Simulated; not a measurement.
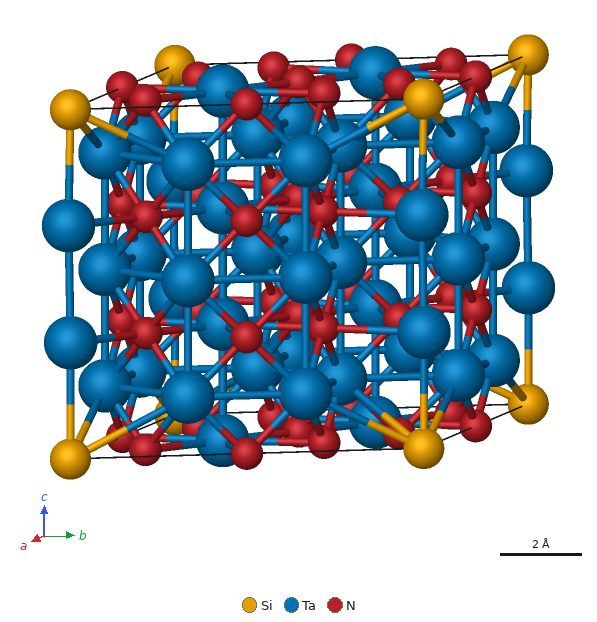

Figure 1. The input geometry (ball-and-stick view of the cell of the calculation, seen slightly off an axis). An atom can appear more than once, as a periodic image.

## Ta26SiN27: geometry relaxation (part 1 of 6)

Ta26SiN27 (defect cell, 54 atoms in the cell), computed with DFT PBE, scalar-relativistic, plane waves, PAW, spin-polarised.

The structure derives from an entry of the Crystallography Open Database.

## Log
```
settings of this run that can trade accuracy for cost: output.eigenvalues: false. Do not mix this run's numbers with those of runs without the same settings; the input reference describes each key
Engine: dft, x86_64-unknown-linux-gnu
Pseudopotentials: kind: paw
Pseudopotential: Si, paw, valence charge 4, recommended cutoff 420 eV (normal), Si.paw
Pseudopotential: Ta, paw, valence charge 13, recommended cutoff 420 eV (normal), Ta.paw
Pseudopotential: N, paw, valence charge 5, recommended cutoff 420 eV (normal), N.paw
Functional definition: PBE
  parameter kappa = 0.804
  parameter beta = 0.06672455060314922
  exchange = pbe_x(kappa = kappa, mu = beta*pi^2/3)
  correlation = pbe_c(beta = beta)
Crystal: 54 atoms, lattice volume = 610.759 Å³
Basis set: ecut = 420 eV, 11873 PW (Γ), exchange–correlation on 128×128×120 points (8 copies of the dense FFT grid, shifted against one another)
Bands: 295, of which v1, the nominal top of the filled ones, is band 239 counted from 1 (238 counted from 0)
Symmetry: 1 space group operations
Space group: P1 (ITA 1), of the structure as read, at distance tolerance 8.5e-5 Å
Magnetic group: BNS 1.1 (UNI 1), of the structure as read, at distance tolerance 8.5e-5 Å
k-points: 10 of 18 (time reversal used)
Non-local potential: Si, projectors of the file, l = 0: 2, l = 1: 2, l = 2: 2
Non-local potential: Ta, projectors of the file, l = 0: 3, l = 1: 2, l = 2: 2, l = 3: 1
Non-local potential: N, projectors of the file, l = 0: 2, l = 1: 2, l = 2: 1
PAW form: soft (Blöchl's): semilocal exchange-correlation on the pseudo side does not see the compensation charge
PAW one-centre angular grid: Si, 110 points (default); XC on 64 Gauss nodes
PAW one-centre angular grid: Ta, 590 points (default); XC on 64 Gauss nodes
PAW one-centre angular grid: N, 110 points (default); XC on 64 Gauss nodes
Initial density: superposition of atomic densities (chi_scale 0.1, normalization cell, long waves kept (reshape's long-wave potential 0.15 eV rms))
Starting moments: Σ|m| = 3.5 μB on 7 of 54 sites
Initial wavefunctions: pseudopotential atomic-orbital guess
Functional: x = pbe(κ = 0.804, μ = 0.2195149727645171), c = pbe(β = 0.06672455060314922)
SCF iter   1: F=—  HF=-269265.685268 eV  |F-HF|=—  |Δ(HF+E_count)|=         —  Δρ=4.23e-2 (↑4.23e-2 ↓3.98e-2)  dr2=7.85e1  dr2_m=4.30e-1  M=1.102 μB ∫|m|=1.446 μB  β_m=0.30  ethr=3.10e-3  ⟨swp⟩=5.6  Hψ=21888  notcnv=0  defer=211
Mixer restart at iter 1: flushing history
preconditioner: auto → Kerker (q_TF=auto, 2.618 Å⁻¹)  [metal: Δε(μ)=0.003 eV  Ē_g=9.588 eV  σ=0.050 eV  W_gap=0.03  n_scr=198 (ndim 8)  ℏωp=24.6 eV  f_vac=0.000  D(μ)=26.12/eV (n_scr^D=210)]
spin=Collinear: Kerker preconditioning applied to the charge; magnetization (m = ρ↑ − ρ↓) channel mixes plain (no charge-response kernel on spin).
SCF iter   2: F=—  HF=-269265.684636 eV  |F-HF|=—  |Δ(HF+E_count)|=   6.32e-4  Δρ=2.60e-2 (↑2.60e-2 ↓2.59e-2)  dr2=2.70e1  dr2_m=2.86e-1  M=0.571 μB ∫|m|=1.057 μB  β_m=0.50  ethr=3.10e-3  ⟨swp⟩=2.0  Hψ=9022  notcnv=0  defer=963
SCF iter   3: F=—  HF=-269276.803222 eV  |F-HF|=—  |Δ(HF+E_count)|=    1.11e1  Δρ=1.07e-2 (↑8.93e-3 ↓1.07e-2)  dr2=2.35e0  dr2_m=4.99e-2  M=0.122 μB ∫|m|=0.473 μB  β_m=0.71  ethr=3.10e-3  ⟨swp⟩=2.2  Hψ=8323  notcnv=0  defer=963
SCF iter   4: F=—  HF=-269278.652718 eV  |F-HF|=—  |Δ(HF+E_count)|=    1.85e0  Δρ=2.94e-3 (↑2.94e-3 ↓2.82e-3)  dr2=2.50e-1  dr2_m=1.64e-3  M=0.036 μB ∫|m|=0.165 μB  β_m=0.76  ethr=4.92e-4  ⟨swp⟩=3.0  Hψ=9563  notcnv=0  defer=984
SCF iter   5: F=—  HF=-269278.633975 eV  |F-HF|=—  |Δ(HF+E_count)|=         —  Δρ=1.18e-3 (↑1.18e-3 ↓9.88e-4)  dr2=4.57e-2  dr2_m=2.32e-4  M=0.020 μB ∫|m|=0.083 μB  β_m=0.76  ethr=5.24e-5  ⟨swp⟩=2.0  Hψ=8930  notcnv=0  defer=984
Mixer restart at iter 5: flushing history
SCF iter   6: F=—  HF=-269278.655729 eV  |F-HF|=—  |Δ(HF+E_count)|=   2.18e-2  Δρ=5.49e-4 (↑5.49e-4 ↓5.14e-4)  dr2=1.04e-2  dr2_m=6.61e-5  M=0.013 μB ∫|m|=0.051 μB  β_m=0.82  ethr=9.58e-6  ⟨swp⟩=2.0  Hψ=7635  notcnv=0  defer=984
SCF iter   7: F=—  HF=-269278.657507 eV  |F-HF|=—  |Δ(HF+E_count)|=   1.78e-3  Δρ=3.06e-4 (↑3.06e-4 ↓2.73e-4)  dr2=5.30e-3  dr2_m=1.96e-5  M=0.009 μB ∫|m|=0.031 μB  β_m=0.83  ethr=2.19e-6  ⟨swp⟩=2.0  Hψ=8796  notcnv=0  defer=984
SCF iter   8: F=—  HF=-269278.657286 eV  |F-HF|=—  |Δ(HF+E_count)|=   2.20e-4  Δρ=8.02e-5 (↑8.02e-5 ↓7.55e-5)  dr2=4.15e-4  dr2_m=1.80e-6  M=0.004 μB ∫|m|=0.012 μB  β_m=0.84  ethr=1.11e-6  ⟨swp⟩=2.0  Hψ=6732  notcnv=0  defer=984
SCF iter   9: F=—  HF=-269278.657248 eV  |F-HF|=—  |Δ(HF+E_count)|=   3.80e-5  Δρ=3.72e-5 (↑3.37e-5 ↓3.72e-5)  dr2=4.14e-5  dr2_m=3.97e-7  M=0.002 μB ∫|m|=0.006 μB  β_m=0.87  ethr=8.71e-8  ⟨swp⟩=2.0  Hψ=7909  notcnv=0  defer=984
SCF iter  10: F=-269278.657260 eV  HF=-269278.657261 eV  |F-HF|=1.56e-6  |Δ(HF+E_count)|=   1.30e-5  Δρ=8.73e-6 (↑8.40e-6 ↓8.73e-6)  dr2=2.30e-6  dr2_m=8.01e-8  M=0.001 μB ∫|m|=0.003 μB  ethr=8.68e-9  ⟨swp⟩=1.6  Hψ=14360  notcnv=0
WARN: the starting moments were not kept: the SCF closed with an absolute magnetisation of 2.6e-3 μB, where they sum to 3.5 μB in size (7 sites). That is at most 0.1 of that sum. Measured as dr2_m measures the in/out step, that magnetisation stands 1.0e-7 eV from none, at or under the dr2_threshold of 6.3e-5 eV: it is no larger than a step whose dr2_m would equal this threshold. The system may hold no moment; this SCF shows only that its start led to no more than that. To try another start: raise the starting moments (crystal.atoms[].spin, magnetization.per_species, magnetization.initial_magnetization, or on a non-collinear deck that types none of these the spinor_matrix: blocks that start its atoms; where the total moment is fixed, keep their sum and leave initial_magnetization as it is; typed ones take the place of any that the run laid by itself, positive ones on a crystal's lanthanoids without a Hubbard term where scf.initial_density.shell_occupations: [] is typed) or, if the notice of its spin-set hold's release reads "site moments contracting" or "site moments show no strong build", lengthen the hold (scf.mixing.spin_hold: { on: { confirm: 4 } }). Each may lead to a state that holds a moment. A second SCF, from the converged charge density, with the starting moments and any scf.initial_density.shell_occupations laid on it anew, would have followed, and was not run: the deck does not ask for one (magnetization.retry_lost_moments is false, the default). To let it run, set magnetization.retry_lost_moments: true and run the deck again, where that key's refused combinations let it; where memory then withholds it, that run's warning says so.
SCF 1 converged in 10 iterations: F = -269278.657260 eV  dr2 = 2.30e-6
  greatest PAW one-centre occupation: 0.999 electrons in one spin orbital (limit 2), on the Ta atom at site 21 (counted from 0), in its partial waves of l = 0
relax step   1: F+E_penalty+E_count = -269278.65725957 eV  Δ(F+E_penalty+E_count) = +0.000e0 eV  max|allowed force component| = 1.761e0 eV/Å  Δτ_max = 0.0000 Å  (10 SCF iters, dr2 threshold 6.25e-5 eV, accepted)
Initial density: handed on by an earlier stage of this run
Starting moments: Σ|m| = 3.5 μB on 7 of 54 sites; this step starts from the density that it was given
Initial wavefunctions: those handed on with the density
iter 1 solved again at ethr=3.95e-4 eV; its pass at ethr=3.10e-3 eV (dr2=1.88e0 eV) is discarded
SCF iter   1: F=—  HF=-269279.962719 eV  |F-HF|=—  |Δ(HF+E_count)|=         —  Δρ=6.35e-3 (↑5.34e-3 ↓6.35e-3)  dr2=1.90e0  dr2_m=2.89e-2  M=-0.008 μB ∫|m|=0.123 μB  β_m=0.30  ethr=3.95e-4  ⟨swp⟩=1.0  Hψ=20059  notcnv=0  defer=922
preconditioner: auto → Resta (q_TF=auto, 2.618 Å⁻¹)  ε∞=7.8  [insulator: Δε(μ)=0.100 eV  Ē_g=9.417 eV  σ=0.050 eV  W_gap=0.77  n_scr=198 (ndim 8)  ℏωp=24.6 eV  f_vac=0.000  D(μ)=5.94/eV (n_scr^D=20)  ε∞_Penn≈7.8]
spin=Collinear: Resta preconditioning applied to the charge; magnetization (m = ρ↑ − ρ↓) channel mixes plain (no charge-response kernel on spin).
SCF iter   2: F=—  HF=-269279.840115 eV  |F-HF|=—  |Δ(HF+E_count)|=   1.23e-1  Δρ=4.41e-3 (↑3.68e-3 ↓4.41e-3)  dr2=7.99e-1  dr2_m=1.63e-2  M=-0.005 μB ∫|m|=0.092 μB  β_m=0.55  ethr=3.95e-4  ⟨swp⟩=2.0  Hψ=6494  notcnv=0  defer=978
SCF iter   3: F=—  HF=-269279.713080 eV  |F-HF|=—  |Δ(HF+E_count)|=   1.27e-1  Δρ=1.52e-3 (↑1.42e-3 ↓1.52e-3)  dr2=1.45e-1  dr2_m=1.47e-3  M=-0.002 μB ∫|m|=0.030 μB  β_m=0.55  ethr=1.67e-4  ⟨swp⟩=2.7  Hψ=8840  notcnv=0  defer=994
SCF iter   4: F=—  HF=-269279.691485 eV  |F-HF|=—  |Δ(HF+E_count)|=   2.16e-2  Δρ=4.56e-4 (↑4.56e-4 ↓4.22e-4)  dr2=6.62e-3  dr2_m=6.17e-5  M=-0.001 μB ∫|m|=0.008 μB  β_m=0.58  ethr=3.05e-5  ⟨swp⟩=2.0  Hψ=7872  notcnv=0  defer=994
SCF iter   5: F=—  HF=-269279.693710 eV  |F-HF|=—  |Δ(HF+E_count)|=   2.22e-3  Δρ=2.34e-4 (↑2.34e-4 ↓2.17e-4)  dr2=1.86e-3  dr2_m=6.46e-6  M=-0.000 μB ∫|m|=0.003 μB  β_m=0.72  ethr=1.39e-6  ⟨swp⟩=2.0  Hψ=8360  notcnv=0  defer=994
SCF iter   6: F=—  HF=-269279.694432 eV  |F-HF|=—  |Δ(HF+E_count)|=   7.22e-4  Δρ=1.17e-4 (↑1.17e-4 ↓1.13e-4)  dr2=1.24e-3  dr2_m=5.65e-7  M=-0.000 μB ∫|m|=0.001 μB  β_m=0.67  ethr=3.89e-7  ⟨swp⟩=2.0  Hψ=8694  notcnv=0  defer=994
SCF iter   7: F=—  HF=-269279.694315 eV  |F-HF|=—  |Δ(HF+E_count)|=   1.17e-4  Δρ=3.82e-5 (↑3.81e-5 ↓3.82e-5)  dr2=1.32e-4  dr2_m=1.41e-8  M=-0.000 μB ∫|m|=0.000 μB  β_m=0.61  ethr=2.60e-7  ⟨swp⟩=2.0  Hψ=6546  notcnv=0  defer=994
SCF iter   8: F=-269279.694323 eV  HF=-269279.694342 eV  |F-HF|=1.86e-5  |Δ(HF+E_count)|=   2.66e-5  Δρ=1.58e-5 (↑1.58e-5 ↓1.57e-5)  dr2=2.06e-5  dr2_m=2.60e-8  M=-0.000 μB ∫|m|=0.000 μB  ethr=2.10e-8  ⟨swp⟩=2.0  Hψ=14166  notcnv=0
the starting moments were not kept: the SCF closed with an absolute magnetisation of 3.6e-4 μB, where they sum to 3.5 μB in size (7 sites). That is at most 0.1 of that sum. Measured as dr2_m measures the in/out step, that magnetisation stands 2.5e-9 eV from none, at or under the dr2_threshold of 1.0e-4 eV: it is no larger than a step whose dr2_m would equal this threshold.
SCF 2 converged in 8 iterations: F = -269279.694323 eV  dr2 = 2.06e-5
relax step   2: F+E_penalty+E_count = -269279.69432337 eV  Δ(F+E_penalty+E_count) = -1.037e0 eV  max|allowed force component| = 9.920e-1 eV/Å  Δτ_max = 0.1953 Å  (8 SCF iters, dr2 threshold 1.00e-4 eV, accepted)
[... from here on the SCF iterations and repeated set-up lines of each step are left out, up to the last step ...]
SCF 3 converged in 6 iterations: F = -269279.909264 eV  dr2 = 2.09e-5
relax step   3: F+E_penalty+E_count = -269279.90926397 eV  Δ(F+E_penalty+E_count) = -2.149e-1 eV  max|allowed force component| = 7.550e-1 eV/Å  Δτ_max = 0.0707 Å  (6 SCF iters, dr2 threshold 6.15e-5 eV, accepted)
SCF 4 converged in 7 iterations: F = -269281.038829 eV  dr2 = 4.95e-5
relax step   4: F+E_penalty+E_count = -269281.03882907 eV  Δ(F+E_penalty+E_count) = -1.130e0 eV  max|allowed force component| = 1.238e0 eV/Å  Δτ_max = 0.2000 Å  (7 SCF iters, dr2 threshold 1.00e-4 eV, accepted)
SCF 5 converged in 6 iterations: F = -269286.846965 eV  dr2 = 5.12e-5
relax step   5: F+E_penalty+E_count = -269286.84696539 eV  Δ(F+E_penalty+E_count) = -5.808e0 eV  max|allowed force component| = 2.442e0 eV/Å  Δτ_max = 0.2000 Å  (6 SCF iters, dr2 threshold 1.00e-4 eV, accepted)
SCF 6 converged in 6 iterations: F = -269294.493656 eV  dr2 = 5.48e-5
relax step   6: F+E_penalty+E_count = -269294.49365618 eV  Δ(F+E_penalty+E_count) = -7.647e0 eV  max|allowed force component| = 2.184e0 eV/Å  Δτ_max = 0.1962 Å  (6 SCF iters, dr2 threshold 1.00e-4 eV, accepted)
SCF 7 converged in 6 iterations: F = -269299.193800 eV  dr2 = 8.36e-5
relax step   7: F+E_penalty+E_count = -269299.19380006 eV  Δ(F+E_penalty+E_count) = -4.700e0 eV  max|allowed force component| = 2.716e0 eV/Å  Δτ_max = 0.1953 Å  (6 SCF iters, dr2 threshold 1.00e-4 eV, accepted)
SCF 8 converged in 6 iterations: F = -269301.044308 eV  dr2 = 3.31e-5
relax step   8: F+E_penalty+E_count = -269301.04430797 eV  Δ(F+E_penalty+E_count) = -1.851e0 eV  max|allowed force component| = 2.010e0 eV/Å  Δτ_max = 0.2000 Å  (6 SCF iters, dr2 threshold 1.00e-4 eV, accepted)
SCF 9 converged in 6 iterations: F = -269301.975073 eV  dr2 = 2.19e-5
relax step   9: F+E_penalty+E_count = -269301.97507322 eV  Δ(F+E_penalty+E_count) = -9.308e-1 eV  max|allowed force component| = 9.272e-1 eV/Å  Δτ_max = 0.1953 Å  (6 SCF iters, dr2 threshold 1.00e-4 eV, accepted)
SCF 10 converged in 6 iterations: F = -269302.189678 eV  dr2 = 3.59e-5
relax step  10: F+E_penalty+E_count = -269302.18967784 eV  Δ(F+E_penalty+E_count) = -2.146e-1 eV  max|allowed force component| = 9.490e-1 eV/Å  Δτ_max = 0.1743 Å  (6 SCF iters, dr2 threshold 1.00e-4 eV, accepted)
SCF 11 converged in 6 iterations: F = -269302.227007 eV  dr2 = 2.55e-5
relax step  11: F+E_penalty+E_count = -269302.22700725 eV  Δ(F+E_penalty+E_count) = -3.733e-2 eV  max|allowed force component| = 6.015e-1 eV/Å  Δτ_max = 0.0989 Å  (6 SCF iters, dr2 threshold 1.00e-4 eV, accepted)
SCF 12 converged in 5 iterations: F = -269302.295451 eV  dr2 = 4.72e-5
relax step  12: F+E_penalty+E_count = -269302.29545072 eV  Δ(F+E_penalty+E_count) = -6.844e-2 eV  max|allowed force component| = 1.622e-1 eV/Å  Δτ_max = 0.0666 Å  (5 SCF iters, dr2 threshold 1.00e-4 eV, accepted)
SCF 13 converged in 7 iterations: F = -269302.301234 eV  dr2 = 2.48e-8
relax step  13: F+E_penalty+E_count = -269302.30123352 eV  Δ(F+E_penalty+E_count) = -5.783e-3 eV  max|allowed force component| = 9.666e-2 eV/Å  Δτ_max = 0.0122 Å  (7 SCF iters, accepted)
SCF 14 converged in 7 iterations: F = -269302.303207 eV  dr2 = 6.82e-9
relax step  14: F+E_penalty+E_count = -269302.30320717 eV  Δ(F+E_penalty+E_count) = -1.974e-3 eV  max|allowed force component| = 7.574e-2 eV/Å  Δτ_max = 0.0062 Å  (7 SCF iters, accepted)
SCF 15 converged in 8 iterations: F = -269302.307693 eV  dr2 = 7.37e-10
relax step  15: F+E_penalty+E_count = -269302.30769289 eV  Δ(F+E_penalty+E_count) = -4.486e-3 eV  max|allowed force component| = 2.118e-1 eV/Å  Δτ_max = 0.0319 Å  (8 SCF iters, accepted)
SCF 16 converged in 6 iterations: F = -269302.337095 eV  dr2 = 4.95e-7
relax step  16: F+E_penalty+E_count = -269302.33709469 eV  Δ(F+E_penalty+E_count) = -2.940e-2 eV  max|allowed force component| = 4.858e-1 eV/Å  Δτ_max = 0.0834 Å  (6 SCF iters, dr2 threshold 2.75e-5 eV, accepted)
SCF 17 converged in 5 iterations: F = -269302.446049 eV  dr2 = 4.07e-5
relax step  17: F+E_penalty+E_count = -269302.44604856 eV  Δ(F+E_penalty+E_count) = -1.090e-1 eV  max|allowed force component| = 4.328e-1 eV/Å  Δτ_max = 0.1794 Å  (5 SCF iters, dr2 threshold 1.00e-4 eV, accepted)
SCF 18 converged in 5 iterations: F = -269302.503043 eV  dr2 = 3.27e-5
relax step  18: F+E_penalty+E_count = -269302.50304324 eV  Δ(F+E_penalty+E_count) = -5.699e-2 eV  max|allowed force component| = 1.373e-1 eV/Å  Δτ_max = 0.1135 Å  (5 SCF iters, dr2 threshold 1.00e-4 eV, accepted)
SCF 19 converged in 7 iterations: F = -269302.511447 eV  dr2 = 2.38e-8
relax step  19: F+E_penalty+E_count = -269302.51144699 eV  Δ(F+E_penalty+E_count) = -8.404e-3 eV  max|allowed force component| = 1.241e-1 eV/Å  Δτ_max = 0.0105 Å  (7 SCF iters, accepted)
SCF iter   1: F=—  HF=-269302.511489 eV  |F-HF|=—  |Δ(HF+E_count)|=         —  Δρ=1.65e-4 (↑1.53e-4 ↓1.65e-4)  dr2=1.36e-3  dr2_m=1.32e-5  M=0.000 μB ∫|m|=0.002 μB  β_m=0.65  ethr=1.65e-6  ⟨swp⟩=2.2  Hψ=9676  notcnv=0  defer=984
preconditioner: auto → Kerker (q_TF=auto, 2.346 Å⁻¹)  [metal: Δε(μ)=0.012 eV  Ē_g=9.634 eV  σ=0.050 eV  W_gap=0.13  n_scr=144 (ndim 8)  ℏωp=24.6 eV  f_vac=0.000  D(μ)=11.33/eV (n_scr^D=70)]
spin=Collinear: Kerker preconditioning applied to the charge; magnetization (m = ρ↑ − ρ↓) channel mixes plain (no charge-response kernel on spin).
SCF iter   2: F=—  HF=-269302.512202 eV  |F-HF|=—  |Δ(HF+E_count)|=   7.13e-4  Δρ=6.89e-5 (↑6.30e-5 ↓6.89e-5)  dr2=1.58e-4  dr2_m=2.77e-6  M=0.000 μB ∫|m|=0.001 μB  β_m=0.58  ethr=2.85e-7  ⟨swp⟩=2.0  Hψ=7308  notcnv=0  defer=984
SCF iter   3: F=—  HF=-269302.512194 eV  |F-HF|=—  |Δ(HF+E_count)|=   7.40e-6  Δρ=2.74e-5 (↑2.64e-5 ↓2.74e-5)  dr2=3.53e-5  dr2_m=3.65e-7  M=0.000 μB ∫|m|=0.000 μB  β_m=0.66  ethr=3.32e-8  ⟨swp⟩=2.0  Hψ=8694  notcnv=0  defer=984
SCF iter   4: F=—  HF=-269302.512189 eV  |F-HF|=—  |Δ(HF+E_count)|=   5.61e-6  Δρ=8.04e-6 (↑8.04e-6 ↓7.93e-6)  dr2=2.31e-6  dr2_m=3.89e-9  M=0.000 μB ∫|m|=0.000 μB  β_m=0.70  ethr=7.39e-9  ⟨swp⟩=2.0  Hψ=8666  notcnv=0  defer=984
SCF iter   5: F=—  HF=-269302.512189 eV  |F-HF|=—  |Δ(HF+E_count)|=   8.52e-8  Δρ=3.61e-6 (↑3.49e-6 ↓3.61e-6)  dr2=4.08e-7  dr2_m=3.25e-9  M=0.000 μB ∫|m|=0.000 μB  β_m=0.83  ethr=4.84e-10  ⟨swp⟩=2.0  Hψ=8477  notcnv=0  defer=984
SCF iter   6: F=-269302.512189 eV  HF=-269302.512189 eV  |F-HF|=2.42e-8  |Δ(HF+E_count)|=   3.49e-8  Δρ=8.38e-7 (↑8.38e-7 ↓8.14e-7)  dr2=3.25e-8  dr2_m=1.15e-10  M=0.000 μB ∫|m|=0.000 μB  ethr=2.10e-11  ⟨swp⟩=2.0  Hψ=19217  notcnv=0
the starting moments were not kept: the SCF closed with an absolute magnetisation of 1.2e-5 μB, where they sum to 3.5 μB in size (7 sites). That is at most 0.1 of that sum. Measured as dr2_m measures the in/out step, that magnetisation stands 7.2e-12 eV from none, at or under the dr2_threshold of 1.0e-7 eV: it is no larger than a step whose dr2_m would equal this threshold.
SCF 20 converged in 6 iterations: F = -269302.512189 eV  dr2 = 3.25e-8
relax step  20: F+E_penalty+E_count = -269302.51218865 eV  Δ(F+E_penalty+E_count) = -7.417e-4 eV  max|allowed force component| = 1.843e-2 eV/Å  Δτ_max = 0.0060 Å  (6 SCF iters, accepted)
```

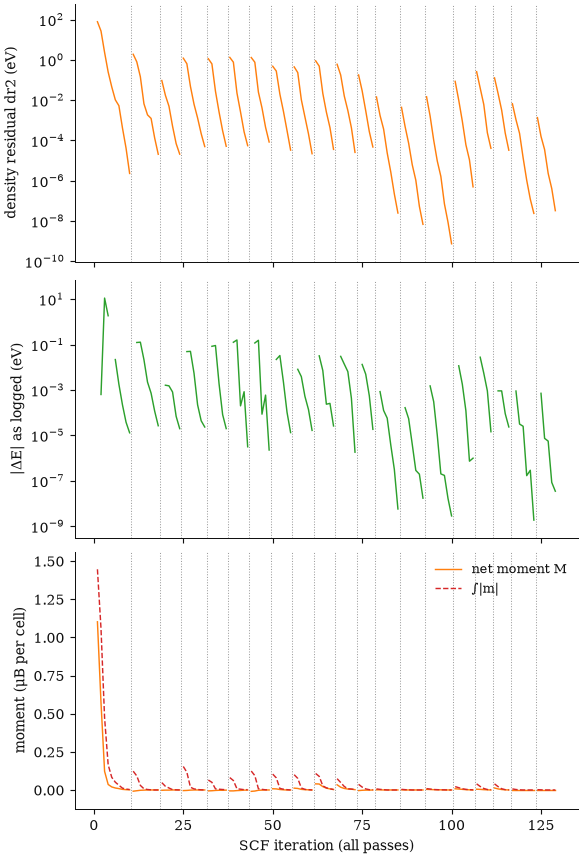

Figure 2. Convergence of the self-consistent field: density residual dr2, size of the energy change and magnetic moment against the SCF iteration. The dotted lines part the SCF passes of the relaxation: geometry steps, rejected trials and re-solves on a re-selected basis. The 20 passes take 5 to 10 iterations each, 129 in all. The net moment goes from 1.1 to 0.0 μB per cell, and ∫|m| falls to zero.

Cost: the run behind this (54 atoms in its input) took 6.9 min on 8 threads of AMD EPYC 9R45 (Zen 5), with a peak memory of 7.4 GiB. Command: `dft run input.yaml --threads 8 --pin off --max-ram 16384MiB --backend cpu --events-out ev --progress --plain --runs-dir out`. The host was shared, and the program was a development build.
